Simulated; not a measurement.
# FeO (Fm-3m): which electronic and magnetic state is lowest

Which start takes FeO (Fm-3m) lowest in energy?

The COD entry's cell or inner coordinates are ideal or old and differ from later refinements, so a difference from it is no clean test against experiment.

Computed with an electronic-structure code (DFT LDA, scalar-relativistic, plane waves, PAW, unless a step's input says otherwise).

## (1) The structure to begin with

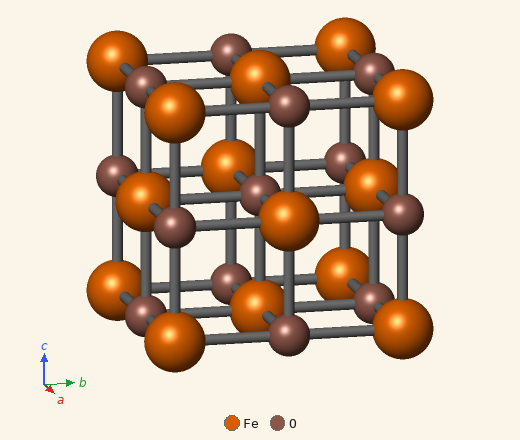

Start, viewed slightly off an axis; iron orange, oxygen brown. Atoms on the faces are drawn again on the opposite ones. The cell drawn here is the conventional one.

Structure file:

```
CELL_PARAMETERS angstrom
0.00000 2.15540 2.15540
2.15540 0.00000 2.15540
2.15540 2.15540 0.00000
ATOMIC_POSITIONS crystal
Fe 0.00000 0.00000 0.00000
O 0.50000 0.50000 0.50000
```

The cell is the deposited one, not relaxed. At LDA, an earlier run found -15.68 GPa for this cell of 10.013 Å³/atom (14×14×14 mesh), a metal on this mesh, moments in the atoms' spheres Fe 3.42; O 0.34 μB. The cell is stretched at this level.

## (2) No spin polarisation

File input.yaml:

```yaml
crystal:
  lattice:
    - [0.0, 2.1554001622, 2.1554001622]
    - [2.1554001622, 0.0, 2.1554001622]
    - [2.1554001622, 2.1554001622, 0.0]
  atoms:
    - { symbol: Fe, position: [0.0, 0.0, 0.0] }
    - { symbol: O, position: [0.5, 0.5, 0.5] }
basis:
  ecutwfc: 420
  ecutrho_ratio: 4
kpoints:
  mp_grid: { grid: [14, 14, 14] }
hamiltonian:
  xc: lda
scf:
  occupations: { method: gaussian, width: 0.05 }
output:
  forces: true
  stress: true
  eigenvalues: true
```

Command:

```
$ dft run input.yaml --threads 4 --pin off --max-ram 9216MiB --backend cpu --events-out ev --progress --plain --runs-dir out
```

Log:

```text
Warning: RAYON_NUM_THREADS=4 ignored (pool sized by the plan → 4); use --threads N
Engine: dft, aarch64-unknown-linux-gnu
Pseudopotentials: kind: paw
Pseudopotential: Fe, paw, valence charge 16, recommended cutoff 420 eV (normal), Fe.paw
Pseudopotential: O, paw, valence charge 6, recommended cutoff 420 eV (normal), O.paw
Functional definition: SPW92
  exchange = slater_x
  correlation = pw_c
Crystal: 2 atoms, lattice volume = 20.027 Å³
Basis set: ecut = 420 eV, 387 PW (Γ)
Bands: 15, of which v1, the nominal top of the filled ones, is band 11 counted from 1 (10 counted from 0)
Symmetry: 48 space group operations
Space group: Fm-3m (ITA 225), of the structure as read, at distance tolerance 2.7e-5 Å
k-points: 104 of 2744
Non-local potential: Fe, projectors of the file, l = 0: 3, l = 1: 2, l = 2: 3, l = 3: 1
Non-local potential: O, projectors of the file, l = 0: 2, l = 1: 2, l = 2: 1
PAW form: soft (Blöchl's): semilocal exchange-correlation on the pseudo side does not see the compensation charge
PAW frozen core: Fe, regenerated for the run's functional, and the local potential with it (the file was generated under x = pbe(κ = 0.804, μ = 0.2195149727645171), c = pbe(β = 0.06672455060314922))
PAW frozen core: O, regenerated for the run's functional, and the local potential with it (the file was generated under x = pbe(κ = 0.804, μ = 0.2195149727645171), c = pbe(β = 0.06672455060314922))
PAW one-centre angular grid: Fe, 590 points (default); XC on 64 Gauss nodes
PAW one-centre angular grid: O, 110 points (default); XC on 64 Gauss nodes
Initial density: superposition of atomic densities (neutral atoms: chi_scale 0, normalization atom), corrected by the library's trained network
Initial wavefunctions: pseudopotential atomic-orbital guess
Functional: x = slater, c = lda
SCF iter   1: F=—  HF=-4972.898627 eV  |F-HF|=—  |Δ(HF+E_count)|=         —  Δρ=3.00e-2  dr2=7.66e-2  ethr=1.77e-3  ⟨swp⟩=3.6  Hψ=6689  notcnv=0
preconditioner: auto → none  [metal: Δε(μ)=0.007 eV  Ē_g=9.774 eV  σ=0.050 eV  W_gap=0.08  n_scr=8 (ndim 8)  ℏωp=31.0 eV  f_vac=0.000  D(μ)=10.51/eV (n_scr^D=330)  sad-step TF]
SCF iter   2: F=—  HF=-4972.882753 eV  |F-HF|=—  |Δ(HF+E_count)|=   1.59e-2  Δρ=1.38e-2  dr2=2.58e-2  ethr=3.48e-4  ⟨swp⟩=2.0  Hψ=2724  notcnv=0
SCF iter   3: F=—  HF=-4972.877501 eV  |F-HF|=—  |Δ(HF+E_count)|=   5.25e-3  Δρ=2.15e-3  dr2=1.04e-3  ethr=1.17e-4  ⟨swp⟩=2.0  Hψ=2192  notcnv=0
SCF iter   4: F=—  HF=-4972.877310 eV  |F-HF|=—  |Δ(HF+E_count)|=   1.90e-4  Δρ=4.66e-4  dr2=2.87e-5  ethr=4.72e-6  ⟨swp⟩=1.4  Hψ=1616  notcnv=0
SCF iter   5: F=—  HF=-4972.877304 eV  |F-HF|=—  |Δ(HF+E_count)|=   6.83e-6  Δρ=5.89e-5  dr2=4.16e-7  ethr=1.30e-7  ⟨swp⟩=2.3  Hψ=2297  notcnv=0
SCF iter   6: F=-4972.877303 eV  HF=-4972.877303 eV  |F-HF|=4.27e-9  |Δ(HF+E_count)|=   1.90e-7  Δρ=1.11e-5  dr2=9.86e-9  ethr=4.55e-10  ⟨swp⟩=5.4  Hψ=7154  notcnv=0
SCF 1 converged in 6 iterations: F = -4972.877303 eV  dr2 = 9.86e-9
SCF converged after 6 iterations
Free energy (F): -4972.877303 eV
Harris-Foulkes:  -4972.877303 eV  (|F-HF|=4.27e-9)
Internal energy: -4972.864407 eV  (E = F + TS)
E sigma→0 (E₀):  -4972.870855 eV
Entropy (-TS):   -0.012896 eV (-6.448 meV/atom)
Fermi energy:    13.499446 eV
--- Per-component energies (eV) ---
  E_band       = -267.672055
  E_kinetic    = 516.758053
  E_local      = -2602.257719  (includes V_loc(G=0)·N_el)
  E_nonlocal   = 279.325891
  E_hartree    = 1057.525169
  E_xc         = -185.590223
  E_vxc        = -239.517012  (∫ρ·V_xc dr)
  E_paw        = -1453.670997  (= ΣΔE_a)
  E_vpaw       = -337.030308  (= ΣTr[D̂ρ^β])
  E_aug_tail   = 0.003377  (compensation charges beyond the density's cutoff)
  E_ewald      = -2585.456418
  E_core_change = 0.498457  (= ΣΔE_core)
  E_smearing   = -0.012896  (= −TS)
  E_closure    = -0.000000  (closes the sum)
  Σ components = -4972.877303   (vs F -4972.877303, Δ=0.00e0)
--- Forces (eV/Å), atoms counted from 1 ---
  atom   1  Fe    -0.00000000     0.00000000     0.00000000
  atom   2  O      0.00000000    -0.00000000    -0.00000000
  max |Σ_I F_I| component: 1.33e-29 eV/Å
--- Stress (GPa, compression-positive) ---
      -40.777341       0.000000       0.000000
        0.000000     -40.777341       0.000000
        0.000000      -0.000000     -40.777341
  P = ⅓ Tr σ = -40.7773 GPa (-407.773 kbar)
--- Band table (eV; the first three rows and the last of 104) ---
  k-point 0: bands = ["-72.5797", "-39.0397", "-39.0397", "-39.0397", "-6.7142", "9.8351", "9.8351", "9.8351", "12.2249", "12.2249", "12.2249", "12.5268", "12.5268", "14.4417", "29.4422"]
  k-point 1: bands = ["-72.5794", "-39.0428", "-39.0401", "-39.0401", "-6.6635", "9.4625", "9.6614", "9.6614", "12.2814", "12.2814", "12.3029", "12.7161", "12.7161", "14.7703", "28.7089"]
  k-point 2: bands = ["-72.5785", "-39.0516", "-39.0412", "-39.0412", "-6.5186", "8.6255", "9.2675", "9.2675", "12.4168", "12.4168", "12.4535", "13.1813", "13.1813", "15.5605", "27.2700"]
  k-point 103: bands = ["-72.5713", "-39.0834", "-39.0759", "-39.0635", "-5.4691", "7.0487", "7.4637", "7.6431", "12.6092", "13.0963", "13.3341", "13.5706", "14.1087", "21.7196", "23.0311"]
```

Wall time 0.69 s (4 threads of Arm Neoverse V1, shared host); peak memory 0.31 GiB.

In short: volume 10.013 Å³/atom, pressure -40.78 GPa, no gap.

## (3) Antiferromagnetic, doubled cell, propagation vector (0, 0, 1/2)

File input.yaml:

```yaml
crystal:
  lattice:
    - [0.0, 2.1554001622, 2.1554001622]
    - [2.1554001622, 0.0, 2.1554001622]
    - [4.3108003244, 4.3108003244, 0.0]
  atoms:
    - { symbol: Fe, position: [0.0, 0.0, 0.0], spin: 4.0 }
    - { symbol: O, position: [0.5, 0.5, 0.25] }
    - { symbol: Fe, position: [0.0, 0.0, 0.5], spin: -4.0 }
    - { symbol: O, position: [0.5, 0.5, 0.75] }
basis:
  ecutwfc: 420
  ecutrho_ratio: 4
kpoints:
  mp_grid: { grid: [14, 14, 7] }
hamiltonian:
  xc: lda
scf:
  occupations: { method: gaussian, width: 0.05 }
output:
  forces: true
  stress: true
  eigenvalues: true
  populations: true
  write_density: true
  write_potential: true
  elf: true
  volumetric_format: npy
magnetization:
  spin_polarized: true
```

Command:

```
$ dft run input.yaml --threads 4 --pin off --max-ram 9216MiB --backend cpu --events-out ev --progress --plain --runs-dir out
```

Log:

```text
Warning: RAYON_NUM_THREADS=4 ignored (pool sized by the plan → 4); use --threads N
Engine: dft, aarch64-unknown-linux-gnu
Pseudopotentials: kind: paw
Pseudopotential: Fe, paw, valence charge 16, recommended cutoff 420 eV (normal), Fe.paw
Pseudopotential: O, paw, valence charge 6, recommended cutoff 420 eV (normal), O.paw
Functional definition: SPW92
  exchange = slater_x
  correlation = pw_c
Crystal: 4 atoms, lattice volume = 40.054 Å³
Basis set: ecut = 420 eV, 779 PW (Γ)
Bands: 32, of which v1, the nominal top of the filled ones, is band 22 counted from 1 (21 counted from 0)
Symmetry: 12 space group operations
Space group: R-3m (ITA 166), of the structure as read, at distance tolerance 3.4e-5 Å
Magnetic group: BNS 166.102 (UNI 1332), of the structure as read, at distance tolerance 3.4e-5 Å
k-points: 144 of 1372
Non-local potential: Fe, projectors of the file, l = 0: 3, l = 1: 2, l = 2: 3, l = 3: 1
Non-local potential: O, projectors of the file, l = 0: 2, l = 1: 2, l = 2: 1
PAW form: soft (Blöchl's): semilocal exchange-correlation on the pseudo side does not see the compensation charge
PAW frozen core: Fe, regenerated for the run's functional, and the local potential with it (the file was generated under x = pbe(κ = 0.804, μ = 0.2195149727645171), c = pbe(β = 0.06672455060314922))
PAW frozen core: O, regenerated for the run's functional, and the local potential with it (the file was generated under x = pbe(κ = 0.804, μ = 0.2195149727645171), c = pbe(β = 0.06672455060314922))
PAW one-centre angular grid: Fe, 590 points (default); XC on 64 Gauss nodes
PAW one-centre angular grid: O, 110 points (default); XC on 64 Gauss nodes
Initial density: superposition of atomic densities (chi_scale 0.1, normalization cell, long waves kept (reshape's long-wave potential 0.00 eV rms))
Starting moments: Σ|m| = 8 μB on 2 of 4 sites
Starting magnetic order: antiferromagnet; a translation exchanges its spin sublattices: spin-degenerate at every k-point
Initial wavefunctions: pseudopotential atomic-orbital guess
Functional: x = slater, c = lda
the translation (0, 0, 0.5) carries every atom to within crystal.symmetry.tolerance of an atom of its element with the starting moment reversed, but both spin channels are solved: the dense FFT box has an odd point count along it
SCF iter   1: F=—  HF=-9947.841568 eV  |F-HF|=—  |Δ(HF+E_count)|=         —  Δρ=8.24e-2 (↑8.24e-2 ↓8.24e-2)  dr2=8.35e0  dr2_m=2.01e-1  M=0.000 μB ∫|m|=6.732 μB  β_m=0.30  ethr=3.10e-3  ⟨swp⟩=5.1  Hψ=32970  notcnv=0  defer=88
Mixer restart at iter 1: flushing history
preconditioner: auto → Kerker (q_TF=auto, 2.771 Å⁻¹)  [metal: Δε(μ)=0.009 eV  Ē_g=11.494 eV  σ=0.050 eV  W_gap=0.10  n_scr=16 (ndim 8)  ℏωp=31.0 eV  f_vac=0.000  D(μ)=5.29/eV (n_scr^D=90)]
spin=Collinear: Kerker preconditioning applied to the charge; magnetization (m = ρ↑ − ρ↓) channel mixes plain (no charge-response kernel on spin).
SCF iter   2: F=—  HF=-9947.905396 eV  |F-HF|=—  |Δ(HF+E_count)|=   6.38e-2  Δρ=3.24e-2 (↑3.24e-2 ↓3.24e-2)  dr2=1.28e0  dr2_m=5.90e-2  M=-0.000 μB ∫|m|=6.966 μB  β_m=0.37  ethr=3.10e-3  ⟨swp⟩=3.9  Hψ=20072  notcnv=0  defer=1386
SCF iter   3: F=—  HF=-9948.218001 eV  |F-HF|=—  |Δ(HF+E_count)|=   3.13e-1  Δρ=1.53e-2 (↑1.53e-2 ↓1.53e-2)  dr2=2.23e-1  dr2_m=1.67e-2  M=0.000 μB ∫|m|=7.006 μB  β_m=0.66  ethr=2.91e-3  ⟨swp⟩=2.0  Hψ=12862  notcnv=0  defer=1378
SCF iter   4: F=—  HF=-9948.283496 eV  |F-HF|=—  |Δ(HF+E_count)|=   6.55e-2  Δρ=5.38e-3 (↑5.38e-3 ↓5.37e-3)  dr2=2.23e-2  dr2_m=3.79e-4  M=0.000 μB ∫|m|=7.006 μB  β_m=0.81  ethr=5.07e-4  ⟨swp⟩=3.0  Hψ=15242  notcnv=0  defer=1382
SCF iter   5: F=—  HF=-9948.290041 eV  |F-HF|=—  |Δ(HF+E_count)|=   6.54e-3  Δρ=1.60e-3 (↑1.60e-3 ↓1.57e-3)  dr2=2.17e-3  dr2_m=3.63e-5  M=-0.000 μB ∫|m|=7.010 μB  β_m=0.90  ethr=5.06e-5  ⟨swp⟩=2.2  Hψ=13299  notcnv=0  defer=1382
SCF iter   6: F=—  HF=-9948.289867 eV  |F-HF|=—  |Δ(HF+E_count)|=   1.75e-4  Δρ=3.84e-4 (↑3.73e-4 ↓3.84e-4)  dr2=1.35e-4  dr2_m=6.27e-6  M=0.001 μB ∫|m|=7.008 μB  β_m=0.94  ethr=4.94e-6  ⟨swp⟩=3.0  Hψ=16717  notcnv=0  defer=1382
SCF iter   7: F=—  HF=-9948.289851 eV  |F-HF|=—  |Δ(HF+E_count)|=   1.55e-5  Δρ=1.61e-4 (↑1.57e-4 ↓1.61e-4)  dr2=2.34e-5  dr2_m=5.37e-7  M=-0.001 μB ∫|m|=7.007 μB  β_m=0.89  ethr=3.08e-7  ⟨swp⟩=2.0  Hψ=14593  notcnv=0  defer=1382
SCF iter   8: F=—  HF=-9948.289848 eV  |F-HF|=—  |Δ(HF+E_count)|=   2.72e-6  Δρ=1.30e-4 (↑1.02e-4 ↓1.30e-4)  dr2=1.45e-5  dr2_m=5.15e-7  M=0.001 μB ∫|m|=7.008 μB  β_m=0.71  ethr=5.31e-8  ⟨swp⟩=2.0  Hψ=14595  notcnv=0  defer=1382
SCF iter   9: F=—  HF=-9948.289847 eV  |F-HF|=—  |Δ(HF+E_count)|=   1.41e-6  Δρ=3.59e-5 (↑3.03e-5 ↓3.59e-5)  dr2=1.22e-6  dr2_m=6.36e-8  M=0.000 μB ∫|m|=7.008 μB  β_m=0.71  ethr=3.30e-8  ⟨swp⟩=2.3  Hψ=11739  notcnv=0  defer=1382
SCF iter  10: F=—  HF=-9948.289847 eV  |F-HF|=—  |Δ(HF+E_count)|=   1.47e-7  Δρ=9.44e-6 (↑8.59e-6 ↓9.44e-6)  dr2=9.04e-8  dr2_m=5.22e-9  M=-0.000 μB ∫|m|=7.007 μB  β_m=0.86  ethr=2.77e-9  ⟨swp⟩=2.1  Hψ=11550  notcnv=0  defer=1382
SCF iter  11: F=-9948.289847 eV  HF=-9948.289847 eV  |F-HF|=8.00e-11  |Δ(HF+E_count)|=   3.17e-9  Δρ=2.01e-6 (↑1.52e-6 ↓2.01e-6)  dr2=6.46e-10  dr2_m=6.74e-10  M=0.000 μB ∫|m|=7.007 μB  ethr=2.05e-10  ⟨swp⟩=10.2  Hψ=61286  notcnv=0
SCF 1 converged in 11 iterations: F = -9948.289847 eV  dr2 = 6.46e-10
WARN: an SCF from ferromagnetic starting moments (-4.00, 0.00, -4.00, 0.00 Bohr magnetons, atom by atom) was not made, by what the run has read of turns of its moments that order reads lower: the deck asks for what bars it, or types moments that do (magnetization.spin_polarized, in the input reference, names some of the keys), or the run goes by scf.lower_state_search: light, the default, which as a rule tries one only behind a close that has lost an order of both signs, or on which an open d or half-filled 4f shell of a PAW file has lost a moment that was set nearer to Hund's than to what is left; or, under a Hubbard U, one that names an f shell that the input leaves bare beside given moments, or a larger moment for a shell of low spin that is given one. standard, with a start from the atoms, tries one behind each close (in a relaxation, ahead of its steps or at their end). To set out from that order, type those moments (crystal.atoms[].spin; where shells were raised to Hund's moment, beside crystal.symmetry.detect: false) under scf.lower_state_search: light. The bands of the close that named these starting moments, or of the one ahead of a search that led to it (under cold or Methfessel-Paxton smearing those of the Gaussian ahead of it) read a cost of -275.98 meV for the turn to them, carried on from a small turn (-275.98 by the pairs of d shells alone)
SCF converged after 11 iterations
Magnetization: 0.0000 μB (22.0000 up, 22.0000 down)
Absolute magnetization: 7.0082 μB (∫|ρ↑−ρ↓|, with the PAW one-centre terms)
Spin contamination: 3.6056 ħ² per cell (⟨S²⟩ above its minimum at these occupations)
Per-site moments (μB) at R_I (Å): [(3.2348105002042487, 0.8891025669075), (-7.324007160603703e-8, 0.8891025669075), (-3.234808881319026, 0.8891025669075), (-7.324007141101055e-8, 0.8891025669075)]
Free energy (F): -9948.289847 eV
Harris-Foulkes:  -9948.289847 eV  (|F-HF|=8.00e-11)
Internal energy: -9948.283600 eV  (E = F + TS)
E sigma→0 (E₀):  -9948.286724 eV
Entropy (-TS):   -0.006247 eV (-1.562 meV/atom)
Fermi energy:    14.144079 eV
--- Per-component energies (eV) ---
  E_band       = -539.121975
  E_kinetic    = 1029.211885
  E_local      = -5206.487697  (includes V_loc(G=0)·N_el)
  E_nonlocal   = 568.138441
  E_hartree    = 2115.621338
  E_xc         = -371.187254
  E_vxc        = -479.106069  (∫ρ·V_xc dr)
  E_paw        = -2913.671164  (= ΣΔE_a)
  E_vpaw       = -682.127851  (= ΣTr[D̂ρ^β])
  E_aug_tail   = 0.006771  (compensation charges beyond the density's cutoff)
  E_ewald      = -5170.912835
  E_core_change = 0.996914  (= ΣΔE_core)
  E_smearing   = -0.006247  (= −TS)
  E_closure    = -0.000000  (closes the sum)
  Σ components = -9948.289847   (vs F -9948.289847, Δ=0.00e0)
--- Forces (eV/Å), atoms counted from 1 ---
  atom   1  Fe    -0.00000000     0.00000000     0.00000000
  atom   2  O     -0.00000068    -0.00000068     0.00000068
  atom   3  Fe     0.00000000    -0.00000000    -0.00000000
  atom   4  O      0.00000068     0.00000068    -0.00000068
  max |Σ_I F_I| component: 0.00e0 eV/Å
--- Stress (GPa, compression-positive) ---
      -17.975008       3.561210      -3.561210
        3.561210     -17.975008      -3.561210
       -3.561210      -3.561210     -17.975008
  P = ⅓ Tr σ = -17.9750 GPa (-179.750 kbar)
--- Band table (eV; the first three rows and the last of 288) ---
  k-point 0 ↑: bands = ["-74.5576", "-70.7939", "-40.9993", "-40.9993", "-40.9582", "-37.3418", "-37.3418", "-37.3174", "-6.1860", "-4.9449", "5.6400", "8.0734", "8.0734", "10.4553", "10.4553", "10.4557", "11.0088", "11.0088", "11.1727", "12.0756", "12.0756", "14.0891", "14.0891", "14.2693", "14.5805", "15.9693", "15.9693", "18.3994", "22.9493", "26.9074", "26.9074", "29.3668"]
  k-point 1 ↑: bands = ["-74.5576", "-70.7939", "-40.9993", "-40.9993", "-40.9582", "-37.3418", "-37.3418", "-37.3175", "-6.1326", "-5.0168", "5.8145", "8.1313", "8.1313", "9.9800", "10.2256", "10.2256", "11.0271", "11.0271", "11.2783", "12.2971", "12.2971", "14.0709", "14.0709", "14.2120", "14.9387", "15.8983", "15.8983", "18.3745", "23.0675", "27.1215", "27.1215", "28.6548"]
  k-point 2 ↑: bands = ["-74.5576", "-70.7939", "-40.9993", "-40.9993", "-40.9581", "-37.3418", "-37.3418", "-37.3176", "-5.9797", "-5.2110", "6.3113", "8.2919", "8.2919", "9.0544", "9.7898", "9.7898", "11.0563", "11.0563", "11.3544", "12.7118", "12.7118", "14.0296", "14.0296", "14.0726", "15.7247", "15.7247", "15.7788", "18.1645", "23.5261", "27.2539", "27.7310", "27.7310"]
  k-point 143 ↓: bands = ["-74.5534", "-70.7888", "-41.0320", "-41.0256", "-40.9511", "-37.3823", "-37.3743", "-37.3084", "-4.8868", "-4.8826", "6.8521", "6.9201", "7.5319", "7.7649", "8.2006", "8.3288", "11.4198", "11.6098", "11.6714", "12.5640", "12.7805", "14.3060", "14.5336", "14.5536", "15.6412", "15.8628", "21.7552", "21.8580", "22.2834", "22.8187", "23.3388", "23.6874"]
--- Löwdin populations: 4 sites ---
  site symbol       q [e]    m [muB]
     0     Fe     14.9537     3.3811
     1      O      6.9247    -0.0000
     2     Fe     14.9537    -3.3811
     3      O      6.9247    -0.0000
  spilling = 0.005529 (of n_electrons = 44.000000)
```

Caution: the run may have ended on a state that is not the lowest.

It took 9.2 s on 4 threads of Arm Neoverse V1, shared host; peak memory 0.58 GiB.

In short: volume 10.013 Å³/atom, pressure -17.98 GPa, a metal on this mesh, moments in the atoms' spheres Fe 3.23, -3.23 μB.

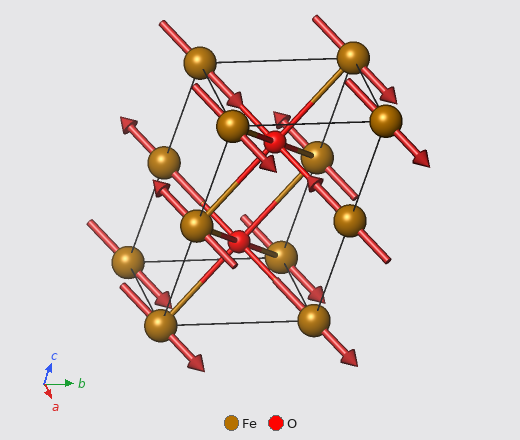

Spin moments on the atoms; the longest arrow is 3.23 μB, and the direction is arbitrary without spin–orbit coupling.

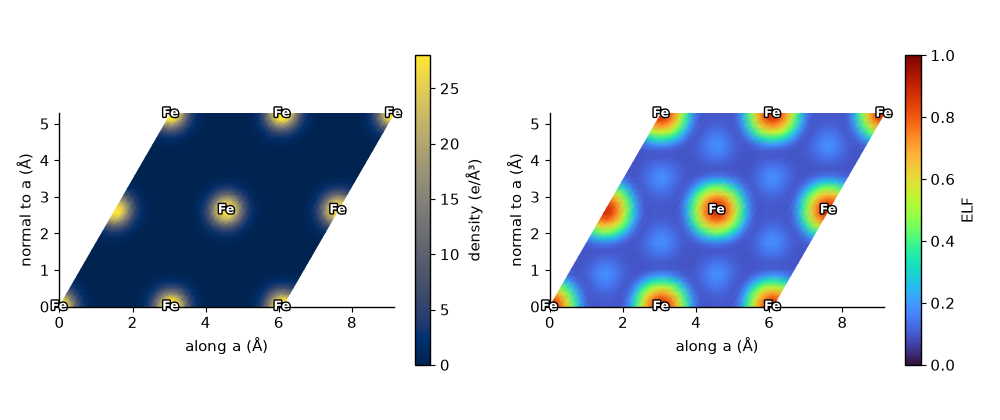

Density (left) and ELF (right) in a lattice plane of the grid's cell (edges 3.05 and 6.10 Å, at 0.000 of the third edge), which holds Fe. Only atoms in the plane are labelled; the density scale stops at 27.99 e/Å³. Both are smooth fields of the valence electrons: close to the nuclei they are not physical.

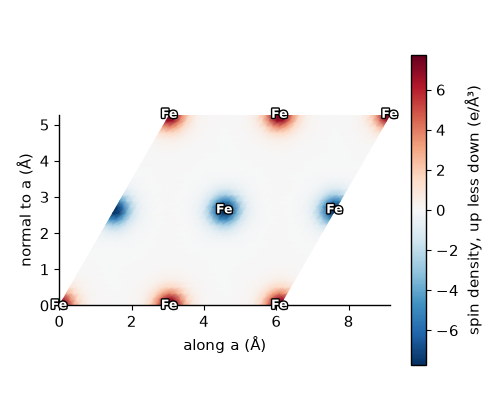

Spin density in a lattice plane of the grid's cell (edges 3.05 and 6.10 Å, at 0.000 of the third edge), which holds Fe.

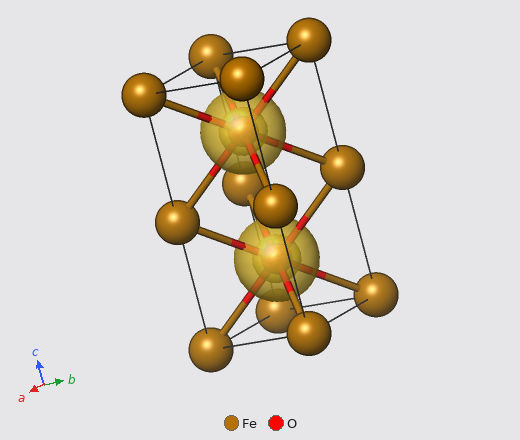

Surface of ELF = 0.76, drawn in one cell.

Outside the cores ELF peaks at 0.82 in the shell around O, 0.6 Å from O.

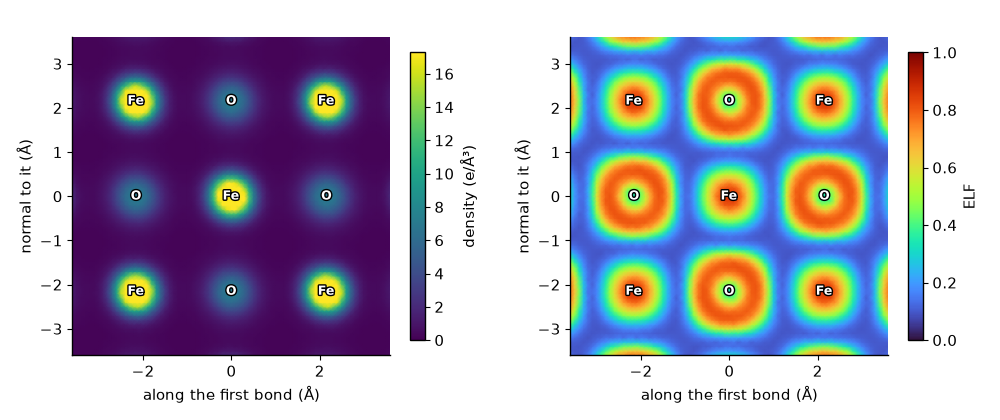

Density and ELF in the plane through atom 1 (Fe) and two of its nearest O neighbours; the density scale stops at 17.28 e/Å³.

(Part 1 of 2 ends here.)
